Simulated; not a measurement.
# V_B (−1) in a 54-atom cell of BP (F-43m), part 2 of 2

Aim: the structure, spin and electronic states of V_B in BP (F-43m) with charge −1. The model is a cell of 54 host atoms with 1 B taken out.

Plane-wave PAW DFT, r2SCAN; relaxation and single points of a defect supercell at fixed charge in a uniform background.

So far: Starting point; Relaxing the atoms, r2SCAN.

## Step 2: Relaxing the atoms, r2SCAN (continued)

Level of this step: plane-wave PAW DFT, r2SCAN; relaxation of all atoms of a defect supercell at fixed charge in a uniform background; PAW set soft_1.

Relaxation path:

```
step  energy less that of the first step (eV)  largest force component (eV/Å)
   1                                   0.0000                          2.1912
   2                                  -1.2103                          0.9925
   3                                  -1.4925                          0.0346
   4                                  -1.4925                          0.0349
   5                                  -1.4930                          0.0064
```

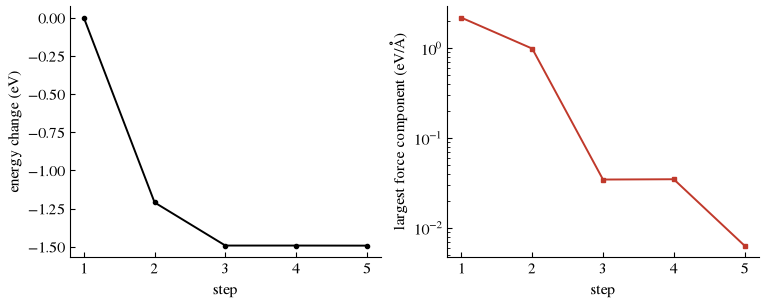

Energy and largest force along the relaxation.

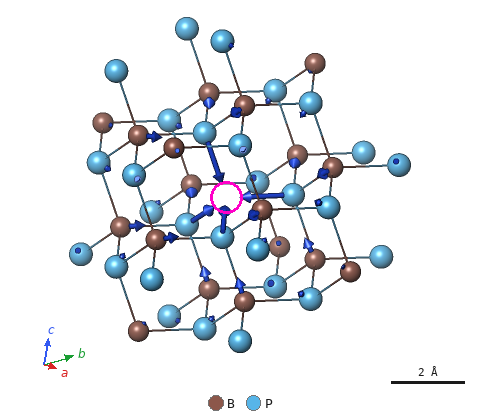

Displacements in the relaxation from the typed sites near the centre, exaggerated, the mean shift taken out; the longest in the cell stands for 0.04 Å. A ring marks the centre wherever it is empty.

The atoms that moved most (Å, from the sites as typed, ahead of the random displacement, the mean shift of all atoms taken out):

```
atom      dx      dy      dz  length
 P40   0.024  -0.025  -0.025   0.043
 P28  -0.025   0.024  -0.025   0.043
 P24  -0.025  -0.025   0.024   0.043
 P22   0.020   0.020   0.021   0.035
 B29  -0.008   0.010   0.010   0.016
 B52  -0.010  -0.009  -0.010   0.016
 B11  -0.009  -0.010  -0.010   0.016
 B41   0.010  -0.008   0.010   0.016
```

The largest force component ends at 0.0064 eV/Å, within the tolerance of 0.02 eV/Å. The energy fell by 1.49 eV, counted from the randomly displaced start.

Neighbours of the ideal centre at the end:

```
atom  distance (Å)
 P28         1.888
 P40         1.888
 P22         1.900
 P24         1.900
  B9         3.139
 B50         3.139
 B45         3.141
 B52         3.144
 B11         3.144
 B35         3.146
  B5         3.147
 B29         3.147
 B41         3.148
 B43         3.151
 B37         3.153
 B25         3.153
```

## Step 3: Single point on the relaxed structure

This run also reports how far each state near the gap is spread, and the spin density at the nuclei.

The input, qm1_M2.point/input.yaml:

```yaml
crystal:
  checkpoint: "../qm1_M2.relax.run"
  host: checkpoint
total_charge: -1
basis:
  ecutwfc: 500
  xc_grid: 2
hamiltonian:
  xc: r2scan
  pseudopotentials: { kind: paw, paw: { folder: soft_1 } }
kpoints:
  mp_grid: { grid: [2, 2, 2], shift: [0.5, 0.5, 0.5] }
magnetization:
  spin_polarized: true
  initial_magnetization: 2
  spin_locking: { lock_magnetization: hard }
scf:
  occupations: { method: fixed }
  max_iter: 80
output:
  forces: true
  eigenvalues: true
  charged_corrections:
    epsilon: 9.31
    static_epsilon: 9.42
    defect_position: [0.666667, 0.333333, 0.666667]
  eigenstates: { localisation: true }
  populations: true
  efg: {}
checkpoint:
  read: "../qm1_M2.relax.run"
  write: "../qm1_M2.point.run"
  compress: false
  write_wavefunctions: false
  write_every: 100000
```

The run is started by

```sh
dft run input.yaml --threads 8 --pin off --max-ram 15073MiB --backend cpu --events-out ev --progress --plain --runs-dir out
```

Numbers of over 12 decimals in the logs are rounded to 6 here.

The log of the run:

```text
[...]
crystal.checkpoint: the structure is that of <dir>, a `relax` run, at its step 5: its result, under r2scan at a charge of -1 e; 53 atoms read, 0 with a starting moment; crystal.structure_sha256 for this input is
[...]
Crystal: 53 atoms, lattice volume = 602.196 Å³
Basis set: ecut = 500 eV, 15353 PW (Γ), exchange–correlation on 144×144×144 points (8 copies of the dense FFT grid, shifted against one another)
Bands: 161, of which v1, the nominal top of the filled ones, is band 107 counted from 1 (106 counted from 0)
Symmetry: 1 space group operations
[...]
k-points: 4 of 8 (time reversal used)
[...]
Stability of the state it starts from, as read at its close in the collinear treatment: not read, because the mixer in use, unlike msr1, does not test its closes by its own steps (another_mixer); its run was given moments
Starting moments: Σ|m| = 2 μB on 53 of 53 sites; this step starts from the density that it was given
[...]
SCF iter   1: F=—  HF=-24579.127996 eV  |F-HF|=—  |Δ(HF+E_count)|=         —  Δρ=7.84e-7 (↑7.68e-7 ↓7.84e-7)  dr2=1.21e-8  dr2_τ=4.84e-11  dr2_m=1.13e-11  M=2.000 μB ∫|m|=2.075 μB  β_m=1.20  ethr=1.79e-11  ⟨swp⟩=3.5  Hψ=3050  notcnv=0
[...]
SCF iter   2: F=-24579.127996 eV  HF=-24579.127996 eV  |F-HF|=3.30e-9  |Δ(HF+E_count)|=   2.57e-9  Δρ=5.94e-7 (↑5.89e-7 ↓5.94e-7)  dr2=6.84e-9  dr2_τ=2.78e-11  dr2_m=1.44e-12  M=2.000 μB ∫|m|=2.075 μB  ethr=5.64e-12  ⟨swp⟩=2.1  Hψ=2142  notcnv=0
SCF 1 converged in 2 iterations: F = -24579.127996 eV  dr2 = 6.84e-9
[...]
this state was not tested for a lower state beside it, because the mixer in use, unlike msr1, does not test its closes by its own steps (another_mixer; see scf.mixing.algorithm and scf.lower_state_search)
SCF converged after 2 iterations
Magnetization: 2.0000 μB (108.0000 up, 106.0000 down)
Absolute magnetization: 2.0772 μB (∫|ρ↑−ρ↓|, with the PAW one-centre terms)
[...]
Per-site moments (μB) at R_I (Å): [(0.000188512, 0.798882), (0.022153, 0.798342), (0.000147323, 0.798873), [... 50 left out ...]
Free energy (F): -24579.127996 eV
[...]
Internal energy: -24579.127996 eV  (E = F + TS)
E sigma→0 (E₀):  -24579.127996 eV
Fermi energy:    10.238816 (↑ 10.238816, ↓ 10.182548) eV
[...]
--- Forces (eV/Å), atoms counted from 1 ---
  atom   1  B     -0.00052330    -0.00071927     0.00017730
  atom   2  P     -0.00084172    -0.00175244     0.00142580
  [... 6 atoms left out ...]
  atom   9  B     -0.00127081     0.00262319    -0.00003318
  [... 1 atom left out ...]
  atom  11  B     -0.00428833    -0.00289821    -0.00314512
  [... 10 atoms left out ...]
  atom  22  P      0.00097994    -0.00141182    -0.00617758
  [... 1 atom left out ...]
  atom  24  P      0.00462456     0.00390596     0.00449943
  [... 3 atoms left out ...]
  atom  28  P      0.00506271     0.00614554     0.00476852
  [... 6 atoms left out ...]
  atom  35  B     -0.00045965    -0.00092335     0.00443115
  [... 4 atoms left out ...]
  atom  40  P      0.00580610     0.00471491     0.00638955
  [... 4 atoms left out ...]
  atom  45  B     -0.00059739    -0.00098992     0.00347083
  [... 4 atoms left out ...]
  atom  50  B      0.00484560    -0.00088984    -0.00048077
  [... 1 atom left out ...]
  atom  52  B     -0.00358320    -0.00454187    -0.00338947
  [... 1 atom left out ...]
  max |Σ_I F_I| component: 1.57e-3 eV/Å
--- PAW observables at the nuclei: V_zz in 10²¹ V/m², potentials from the cell's mean, atoms counted from 1 ---
  [... 16 lines on atoms farther from the defect left out ...]
  atom   9  B  V_zz =    -0.185191   η = 0.4711   by run symmetry: allowed
            electrostatic potential = -326.586317 V   contact ρ = 485.157947 e/Å³   contact ρ_s (e/Å³): all electrons +0.015282, valence +0.034690
  [... 2 lines on atoms farther from the defect left out ...]
  atom  11  B  V_zz =    -0.138912   η = 0.4748   by run symmetry: allowed
[...]
atom  22  P  V_zz =    -1.117415   η = 0.0077   by run symmetry: allowed
[...]
atom  24  P  V_zz =    -1.694414   η = 0.0737   by run symmetry: allowed
[...]
atom  28  P  V_zz =    -1.689261   η = 0.0768   by run symmetry: allowed
[...]
atom  35  B  V_zz =    -0.184947   η = 0.4734   by run symmetry: allowed
[...]
atom  40  P  V_zz =    -1.688199   η = 0.0772   by run symmetry: allowed
[...]
atom  45  B  V_zz =    -0.184246   η = 0.6206   by run symmetry: allowed
[...]
atom  50  B  V_zz =    -0.185031   η = 0.4753   by run symmetry: allowed
[...]
atom  52  B  V_zz =    -0.138768   η = 0.4744   by run symmetry: allowed
[...]
--- Charged-cell corrections in eV (Makov–Payne, q = -1.000 e, ε = 9.310 of the electrons, 9.420 with the ions) ---
[...]
E_corr1          = +0.264504  (monopole, q²α_M/2εL)
  F Makov-Payne    = n/a  (the rows are of the electrons' constant alone; dft place-levels tells what screens the charge)
[...]
--- Band table (eV; the first three rows and the last of 8) ---
[...]
[... further k-points left out ...]
--- Löwdin populations: 53 sites ---
  site symbol       q [e]    m [muB]
     0      B      3.6790     0.0001
     1      P      4.2681     0.0394
  [... 6 atoms left out ...]
     8      B      3.6720     0.0223
  [... 1 atom left out ...]
    10      B      3.6740     0.0185
  [... 10 atoms left out ...]
    21      P      4.5618     0.3569
  [... 1 atom left out ...]
    23      P      4.5749     0.3452
  [... 3 atoms left out ...]
    27      P      4.5747     0.3453
  [... 6 atoms left out ...]
    34      B      3.6720     0.0223
  [... 4 atoms left out ...]
    39      P      4.5747     0.3453
  [... 4 atoms left out ...]
    44      B      3.6737     0.0208
  [... 4 atoms left out ...]
    49      B      3.6720     0.0223
  [... 1 atom left out ...]
    51      B      3.6740     0.0184
  [... 1 atom left out ...]
  spilling = 0.008740 (of n_electrons = 214.000000)
```

It took 24 s on 8 threads of Intel Xeon Platinum 8375C at 2.90GHz (Ice Lake), shared host; peak memory 4.4 GiB; 2.7 min of CPU time.

From eigenstates.tsv, first k-point; energies on the run's zero. The participation number counts the atoms that a state is spread over, of 53; bands count from 0.

```
spin  band  energy (eV)  occupation  participation  largest share on  share
down   100        8.363        1.00           43.5               P22   0.04
down   101        8.363        1.00           43.5               P22   0.04
down   102        8.440        1.00           46.0               P47   0.03
down   103        9.114        1.00           44.7               P24   0.04
down   104        9.114        1.00           44.7               P40   0.04
down   105       10.182        1.00            6.8               P22   0.35
down   106       10.825        0.00            9.1               P40   0.23
down   107       10.825        0.00            9.1               P24   0.29
down   108       11.553        0.00           51.0               P28   0.03
down   109       11.553        0.00           51.0               P24   0.03
down   110       11.570        0.00           50.2               P14   0.03
  up   102        8.375        1.00           43.2               P22   0.04
  up   103        9.006        1.00           40.4               P28   0.06
  up   104        9.006        1.00           40.4               P40   0.06
  up   105        9.586        1.00            7.8               P22   0.32
  up   106       10.238        1.00           10.4               P40   0.21
  up   107       10.239        1.00           10.4               P24   0.26
  up   108       11.501        0.00           51.8                P8   0.02
  up   109       11.501        0.00           51.8               P18   0.02
  up   110       11.527        0.00           50.8               P14   0.03
  up   111       11.825        0.00           47.3               P51   0.03
  up   112       11.825        0.00           47.3               P18   0.03
```

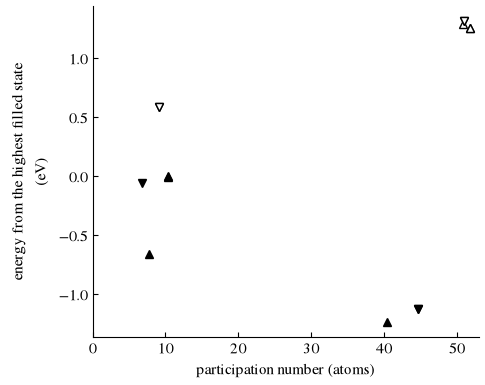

States next to the filling edge at the first k-point: energy against spread. Filled marks are occupied, open marks empty; triangles up and down are the spins.

Under r2SCAN at the first k-point of a 2×2×2 shifted mesh, the highest filled state is spin up, spread over 10 of 53 atoms, and the lowest empty one, 0.59 eV above it, is spin down, spread over 9 of 53 atoms.

Valence electrons by atom (Löwdin), nearest atoms first, with the excess over far atoms of the same element, which can also hold differences between inequivalent host sites (the log counts sites from 0):

```
atom  distance from the centre (Å)  electrons  excess
 P28                          1.89      4.575   0.304
 P40                          1.89      4.575   0.304
 P22                          1.90      4.562   0.291
 P24                          1.90      4.575   0.304
  B9                          3.14      3.672  -0.009
 B50                          3.14      3.672  -0.009
 B45                          3.14      3.674  -0.007
 B52                          3.14      3.674  -0.007
```

The largest moments in the atoms' spheres: P40 0.12, P28 0.12, P24 0.12, P22 0.12, P4 0.02, P34 0.02 μB.

Isotropic hyperfine couplings from the contact spin densities (Fermi contact term with core polarisation, no dipolar part), the largest:

```
atom  isotope  distance from the centre (Å)  contact spin density (e/Å³)  A (MHz)
 P40      31P                          1.89                         2.13    285.9
 P28      31P                          1.89                         2.13    285.7
 P24      31P                          1.90                         2.13    285.4
 P22      31P                          1.90                         2.07    277.7
  P4      31P                          4.87                        0.207     27.8
 P34      31P                          4.87                        0.207     27.8
 P20      31P                          4.86                        0.207     27.8
 P16      31P                          4.87                        0.133     17.9
 P32      31P                          4.86                        0.133     17.9
  P2      31P                          4.86                        0.133     17.9
```

From the caveats of place-levels on the r2SCAN run of this state at a 2×2×2 shifted mesh, each cut to its opening words:

- charge −1 (2 μB): it parts from the run at its places by a charge that spreads by about 1.8 Å along one vector (1.3 Å or more is wide), by its potential at epsilon 9.31, taken [...]
- charge −1 (2 μB): its alignment with the host at atomic sites is doubtful: the mean over the far sites moves by +0.0644 eV from their farther parts to their nearer, more than [...]
- charge −1 (2 μB): flagged: stability check not made

## Step 4: What came out

```
charge                                                                 : −1
total moment                                                           : 2.00 μB, locked in the input
energy gained in the first finished relaxation of this state as set up : 1.49 eV, from the randomly displaced start
largest displacement from the ideal sites                              : 0.04 Å
atoms nearest to the centre                                            : P 1.89, P 1.89, P 1.90, P 1.90, B 3.14, B 3.14, B 3.14, B 3.14, B 3.14, B 3.15, B 3.15, B 3.15, B 3.15, B 3.15 Å
correction by place-levels, image charge and alignment (r2SCAN)        : 0.44 eV
highest filled state at the first k-point                              : spin up, spread over 10 of 53 atoms
lowest empty state at the first k-point                                : 0.59 eV above it, spin down, spread over 9 of 53 atoms
largest contact hyperfine coupling                                     : 286 MHz (31P, P40)
```

In words: At charge −1 the cell relaxes by 1.49 eV from its start (a figure that depends in part on that start) in its first finished relaxation; after the last one (r2SCAN) atoms stand up to 0.04 Å from the ideal sites; at the first k-point the highest filled state is spread over 10 of 53 atoms and the lowest empty one lies 0.59 eV above it. place-levels (r2SCAN) holds charge −1 at 2 μB (lowest) and 0 μB (0.15 eV over the lowest), and puts (0/−1) at 0.69 eV and (−1/−2) at 1.39 eV (with band filling) (no change of the lowest state) above the valence top, with a gap of 1.34 eV. The energy fell by 1.493 eV from the randomly displaced start; against the sites as typed, P40 ends farthest off, by 0.04 Å, once the mean shift is taken out. Against a neutral run at the same places, place-levels reads the difference in charge as wide (1.76 Å where it is widest against the cell, wide from 1.34 Å); the carrier so read can be that of either run. Limits: r2SCAN makes the gap too small and tends to spread out bound carriers.

[Logs are printed without paths, hosts, clocks, repeated set-up lines and the standing remarks that a program may print on its own settings, such as how far it seeks lower states.]

[Hosts, paths, dates, database ids (printed as entryN), source tags and the programs' standing remarks are cut or masked in the printed files.]

[A defect's name tells the site on which it was built; relaxed atoms can leave that site.]

[For some hosts the program warned that the k-mesh of the response run may be too coarse for force constants and the static dielectric constant; such warnings are not shown here.]
